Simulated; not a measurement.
# H2Se (singlet): correlated methods under varied settings at distance Se1–H3 = 1.758 Å

What do other methods and options give for H2Se (singlet) at this geometry, and how long do they take?

Computed with an electronic-structure code, Gaussian basis. Level: the settings change from run to run.

17 further runs of the same task are left out: 16 that didn't finish, 1 set aside as unsound or not needed. Runs told in other sessions of the task aren't counted.

## (1) What is computed

The geometry derives from a PBE0/def2-TZVP stationary point (not a proven minimum). One bond is set to the value named and the two fragments are kept rigid. No spin-orbit coupling is included. The filled d shell of Se may be among the frozen orbitals whatever the setting's name suggests.

3 atoms, charge 0, spin multiplicity 1.

Atoms are counted from 1 here; the program's logs count them from 0.

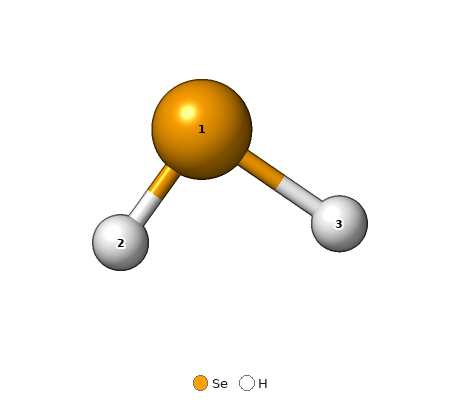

The structure; selenium orange, hydrogen white; atoms are numbered from 1 in the order of the file.

Geometry (Å):

| atom | x (Å) | y (Å) | z (Å) |
| --- | --- | --- | --- |
| Se1 | 0.00000 | -0.02809 | -0.00259 |
| H2 | 0.00000 | 0.99841 | -1.05038 |
| H3 | 0.00000 | 1.20217 | 1.25321 |

## (2) MP2 on RHF/cc-pVTZ

Input file in.yaml:

```yaml
crystal:
  periodic: [false, false, false]
  atoms:
    - {symbol: Se, position_ang: [0.000000, -0.028091, -0.002589]}
    - {symbol: H, position_ang: [0.000000, 0.998407, -1.050379]}
    - {symbol: H, position_ang: [0.000000, 1.202171, 1.253206]}
basis:
  gaussian: {orbitals: cc-pVTZ}
magnetization: {spin_polarized: false}
hamiltonian: {pseudopotentials: {relativity: none}}
correlation: {method: mp2, electrons: valence}
```

The run is started by

```
dft run in.yaml --threads 1 --pin off --events-out ev --progress --plain --max-ram 2393MiB
```

Log:

```text
Functional definition: HF
  name "HF"
  cite "Fock, Z. Phys. 61, 126 (1930) doi:10.1007/BF01340294"
  parent pbe
  exchange = exact_x
  correlation = 0
426 factors; integrals over basis functions are off by at most 1.3e-3 eV
mean field evaluation 1: about -65334.5363 eV, gradient 9.7e0 eV
mean field evaluation 2: about -65334.5874 eV, gradient 9.9e0 eV
mean field evaluation 4: about -65335.1275 eV, gradient 1.4e0 eV
mean field evaluation 8: about -65335.1386 eV, gradient 3.9e-5 eV
mean field -65335.13857368 eV, -2401.0220568354 hartree, gradient 9.0e-7 eV, S^2 0.000000; 0 other end points of the search recorded, 0 dependent functions left out
9 core orbitals not correlated: weight in the atoms' cores, before any rotation towards them, 1.000 or more for the frozen orbitals, at most 0.000 for the correlated occupied ones
reference -65335.13857368 eV, -2401.0220568354 hartree; 9, 9 occupied and 53, 53 virtual orbitals, 426 factors
second order -6.43671983 eV of doubles, -0.00000000 eV of singles
Total energy: -65341.57529352 eV, -2401.2586019262 hartree
```

It took 0.57 s on 1 thread of Arm Neoverse V1, shared host.

## (3) CCSDT on RHF/6-31G*

Changes to in.yaml since step 2:

```diff
@@ -7,5 +7,4 @@
 basis:
-  gaussian: {orbitals: cc-pVTZ}
+  gaussian: {orbitals: "6-31G*"}
 magnetization: {spin_polarized: false}
-hamiltonian: {pseudopotentials: {relativity: none}}
-correlation: {method: mp2, electrons: valence}
+correlation: {method: ccsdt, electrons: outside_noble_gas, diis_vectors: 1}
```

Same command.

Log (excerpt; [...] marks lines left out):

```text
Functional definition: HF
  name "HF"
  cite "Fock, Z. Phys. 61, 126 (1930) doi:10.1007/BF01340294"
  parent pbe
[...]
613 factors; integrals over basis functions are off by at most 1.7e-7 eV
[...]
mean field -65325.48703882 eV, -2400.6673694713 hartree, gradient 1.0e-6 eV, S^2 0.000000; 0 other end points of the search recorded, 0 dependent functions left out
14 core orbitals not correlated: weight in the atoms' cores, before any rotation towards them, 1.000 or more for the frozen orbitals, at most 0.000 for the correlated occupied ones
reference -65325.48703882 eV, -2400.6673694713 hartree; 4, 4 occupied and 21, 21 virtual orbitals, 613 factors
second order -3.18082671 eV of doubles, -0.00000000 eV of singles
cycle   1  -3.63104510 eV  change   -4.5e-1 eV  update   6.2e-2
[...]
cycle  14  -3.93528786 eV  change   -4.2e-7 eV  update   5.0e-7
Total energy: -65329.42232669 eV, -2400.8119886328 hartree
```

It took 0.9 s on 1 thread of Arm Neoverse V1, shared host.

From the report: correlation -3.9353 eV; T1 0.010; largest double amplitude 0.12.

## (4) HF/STO-3G

Input file in.yaml:

```yaml
crystal:
  periodic: [false, false, false]
  atoms:
    - {symbol: Se, position_ang: [0.000000, -0.028091, -0.002589]}
    - {symbol: H, position_ang: [0.000000, 0.998407, -1.050379]}
    - {symbol: H, position_ang: [0.000000, 1.202171, 1.253206]}
basis:
  gaussian: {orbitals: STO-3G}
magnetization: {spin_polarized: true, initial_magnetization: 0}
hamiltonian: {xc: hf}
output: {forces: true, orbitals: {seedname: orbitals}}
```

Same command.

Log (excerpt; [...] marks lines left out):

```text
Functional definition: HF
  name "HF"
  cite "Fock, Z. Phys. 61, 126 (1930) doi:10.1007/BF01340294"
  parent pbe
[...]
200 factors; integrals over basis functions are off by at most 8.3e-6 eV
[...]
mean field -64617.58800056 eV, -2374.6525596464 hartree, gradient 1.1e-5 eV, S^2 0.000000; 0 other end points of the search recorded, 0 dependent functions left out
[...]
reference -64617.58800056 eV, -2374.6525596464 hartree; 18, 18 occupied and 2, 2 virtual orbitals, 200 factors
Total energy: -64617.58800056 eV, -2374.6525596464 hartree
Atom 0 at     0.000000    -0.028091    -0.002589 Å, force     0.000000     4.473006     3.438348 eV/Å
Atom 1 at     0.000000     0.998407    -1.050379 Å, force    -0.000000    -0.557889     0.500408 eV/Å
Atom 2 at     0.000000     1.202171     1.253206 Å, force    -0.000000    -3.915116    -3.938756 eV/Å
Dipole moment:    -0.000000     0.294201    -0.008022 e Å
```

Run time: 0.15 s. Hardware: 1 thread of Arm Neoverse V1, shared host.

From the report: ⟨S²⟩ of the determinant 0.000 (pure singlet: 0.00).

## (5) HF/6-31G

Changes to in.yaml since step 4:

```diff
@@ -7,3 +7,3 @@
 basis:
-  gaussian: {orbitals: STO-3G}
+  gaussian: {orbitals: 6-31G}
 magnetization: {spin_polarized: true, initial_magnetization: 0}
```

Same command.

Log (excerpt; [...] marks lines left out):

```text
Functional definition: HF
  name "HF"
  cite "Fock, Z. Phys. 61, 126 (1930) doi:10.1007/BF01340294"
  parent pbe
[...]
317 factors; integrals over basis functions are off by at most 7.0e-4 eV
[...]
mean field -65323.68892411 eV, -2400.6012899744 hartree, gradient 1.7e-5 eV, S^2 0.000000; 0 other end points of the search recorded, 0 dependent functions left out
[...]
reference -65323.68892411 eV, -2400.6012899744 hartree; 18, 18 occupied and 15, 15 virtual orbitals, 317 factors
Total energy: -65323.68892411 eV, -2400.6012899744 hartree
Atom 0 at     0.000000    -0.028091    -0.002589 Å, force     0.000000     2.425100     2.434534 eV/Å
Atom 1 at     0.000000     0.998407    -1.050379 Å, force     0.000000    -0.026636    -0.054174 eV/Å
Atom 2 at     0.000000     1.202171     1.253206 Å, force    -0.000000    -2.398465    -2.380360 eV/Å
Dipole moment:     0.000000     0.222395    -0.060240 e Å
```

Run time: 0.42 s. Hardware: 1 thread of Arm Neoverse V1, shared host.

From the report: ⟨S²⟩ of the determinant 0.000 (pure singlet: 0.00).

## (6) NEVPT4(SD)(14,8)/STO-3G

Input file in.yaml:

```yaml
crystal:
  periodic: [false, false, false]
  atoms:
    - {symbol: Se, position_ang: [0.000000, -0.028091, -0.002589]}
    - {symbol: H, position_ang: [0.000000, 0.998407, -1.050379]}
    - {symbol: H, position_ang: [0.000000, 1.202171, 1.253206]}
basis:
  gaussian: {orbitals: STO-3G}
correlation: {method: fic_nevpt4_sd, electrons: all, active_space: {window: {electrons: 14, orbitals: 8}}}
```

Launched as before.

Log (excerpt; [...] marks lines left out):

```text
Functional definition: HF
  name "HF"
  cite "Fock, Z. Phys. 61, 126 (1930) doi:10.1007/BF01340294"
  parent pbe
[...]
200 factors; integrals over basis functions are off by at most 8.3e-6 eV
[...]
mean field -64617.58800056 eV, -2374.6525596464 hartree, gradient 5.7e-6 eV, S^2 0.000000; 0 other end points of the search recorded, 0 dependent functions left out
reference -64617.58800056 eV, -2374.6525596464 hartree; 18, 18 occupied and 2, 2 virtual orbitals, 200 factors
state -64618.47905689 eV, -2374.6853053625 hartree
state -64618.47905689 eV, -2374.6853053625 hartree; corrected -64618.99417154 eV, -2374.7042354768 hartree
the orbitals are reached from a further start. From the first start the search ends at -64618.47905633 eV, -2374.6853053420 hartree
WARN: 4 active orbitals are nearly empty or full. The corrections depend on them more than the energy does, and are more stable in an active space without them
Total energy: -64618.99417154 eV, -2374.7042354768 hartree
```

Run time: 1.3 s. Hardware: 1 thread of Arm Neoverse V1, shared host; peak memory 0.26 GiB.

From the report: 64 determinants; active occupations 2.00, 2.00, 2.00, 2.00, 2.00, 2.00, 1.93, 0.08. The report marks this result as in doubt.

## (7) CCSD(T) on UHF/6-31G

Input file in.yaml:

```yaml
crystal:
  periodic: [false, false, false]
  atoms:
    - {symbol: Se, position_ang: [0.000000, -0.028091, -0.002589]}
    - {symbol: H, position_ang: [0.000000, 0.998407, -1.050379]}
    - {symbol: H, position_ang: [0.000000, 1.202171, 1.253206]}
basis:
  gaussian: {orbitals: 6-31G, point_charges: [{charge: 0.50, position_ang: [4.615, 0.114, -0.142]}]}
magnetization: {spin_polarized: true, initial_magnetization: 0}
correlation: {method: ccsd_t, electrons: valence}
output: {forces: true}
```

The command is unchanged.

Log (excerpt; [...] marks lines left out):

```text
Functional definition: HF
  name "HF"
  cite "Fock, Z. Phys. 61, 126 (1930) doi:10.1007/BF01340294"
  parent pbe
[...]
317 factors; integrals over basis functions are off by at most 7.0e-4 eV
[...]
mean field -65323.75482468 eV, -2400.6037117755 hartree, gradient 5.6e-6 eV, S^2 0.000000; 3 other end points of the search recorded, 0 dependent functions left out
determinant -65323.75482468 eV, -2400.6037117755 hartree, with singles and doubles -65329.53341482 eV, -2400.8160710465 hartree
determinant -65320.32699539 eV, -2400.4777413728 hartree, with singles and doubles -65325.43340418 eV, -2400.6653984344 hartree
9 core orbitals not correlated: weight in the atoms' cores, before any rotation towards them, 1.000 or more for the frozen orbitals, at most 0.000 for the correlated occupied ones
reference -65323.75482468 eV, -2400.6037117755 hartree; 9, 9 occupied and 15, 15 virtual orbitals, 317 factors
second order -5.50724564 eV of doubles, -0.00000000 eV of singles
cycle   1  -5.77824977 eV  change    3.4e-4 eV  update   1.5e-4
[...]
cycle   6  -5.77824249 eV  change    4.5e-7 eV  update   5.6e-7
perturbative correction -0.04841236 eV, -0.0017791214 hartree
[...]
Total energy: -65329.58147952 eV, -2400.8178373917 hartree
Atom 0 at     0.000000    -0.028091    -0.002589 Å, force     0.117177     1.225403     2.255493 eV/Å
Atom 1 at     0.000000     0.998407    -1.050379 Å, force    -0.050661     0.508340    -0.482269 eV/Å
Atom 2 at     0.000000     1.202171     1.253206 Å, force    -0.019835    -1.715749    -1.780739 eV/Å
Dipole moment:    -0.048969     0.217889    -0.055057 e Å
```

It took 1.8 s on 1 thread of Arm Neoverse V1, shared host.

From the report: ⟨S²⟩ of the determinant 0.000 (pure singlet: 0.00); correlation -5.8267 eV; T1 0.007; largest double amplitude 0.13.

## (8) All runs side by side

Where basis and cores are those of an earlier FCI/6-31G run (-65325.9540 eV), and the records show the same count of frozen orbitals and kind of state, the miss against it is given; a blank cell means that this couldn't be shown. † marks a result that the program doubts.

| level | correlated | functions | energy (eV) | from FCI (meV) | time |
| --- | --- | --- | --- | --- | --- |
| MP2 on RHF/cc-pVTZ | valence | 71 | -65341.5753 |  | 0.57 s |
| CCSDT on RHF/6-31G* | outside noble gas | 39 | -65329.4223 |  | 0.9 s |
| HF/STO-3G |  | 20 | -64617.5880 |  | 0.15 s |
| HF/6-31G |  | 33 | -65323.6889 | 2265.1 | 0.42 s |
| NEVPT4(SD)(14,8)/STO-3G † | all | 20 | -64618.9942 |  | 1.3 s |
| CCSD(T) on UHF/6-31G (beside a point charge) | valence | 33 | -65329.5815 |  | 1.8 s |

## (9) Outcome

| quantity | value |
| --- | --- |
| runs | 6 |
| quickest | HF/STO-3G, 0.15 s |
| slowest | CCSD(T) on UHF/6-31G (beside a point charge), 1.8 s |

**Reading.** Total energies in different bases, with other cores or another treatment of relativity can't be set against each other. «valence» and «outside noble gas» are the program's key words; the logs give how many orbitals each freezes, and for Ga to Kr the 3d shell needn't follow the word's plain sense. CCSD(T) on UHF/6-31G (beside a point charge) took 12 times as long as HF/STO-3G; the jobs differ in more than the method. Hartree-Fock, CASSCF and CASCI lack dynamic correlation by design.
